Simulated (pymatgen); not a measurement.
# VH₂: X-ray and neutron lines compared

VH₂ in the cubic space group Fm3̄m; a = 4.271 Å. The two patterns below are simulations from the same structure, for Cu Kα₁ radiation (1.5406 Å) and neutrons of 1.494 Å (without magnetic scattering). The axis d doesn’t depend on the wavelength, so lines of the same planes stand at the same place.

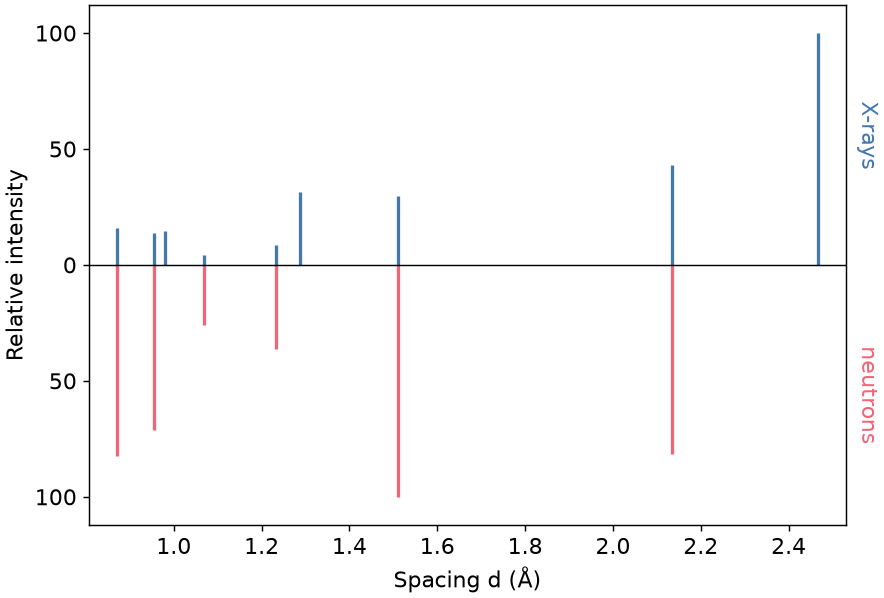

In the range that both cover, (111) (d = 2.466 Å) is the strongest line with X-rays and (220) (d = 1.510 Å) with neutrons. (220) goes from 30 % with X-rays to 100 % with neutrons. X-rays scatter from electrons, so V with 23 of them outweighs H with 1, and the atoms' scattering falls off towards small d. Neutrons scatter from nuclei, without such a fall-off, and with scattering lengths that have nothing to do with the number of electrons: −0.4 fm for V and −3.7 fm for H. The X-ray pattern was computed with the atoms at rest, the neutron pattern with B factors of 0.5 to 0.7 Å². Both patterns are scaled to their strongest line in the range shown; lines under about 2 % are missing.

What the underlying runs cost (pymatgen, VH2), all on 1 thread of Arm Neoverse V2, shared host:

| run | wall time |
| --- | --- |
| X-ray powder pattern | 1.5 s |
| neutron powder pattern | 1.2 s |
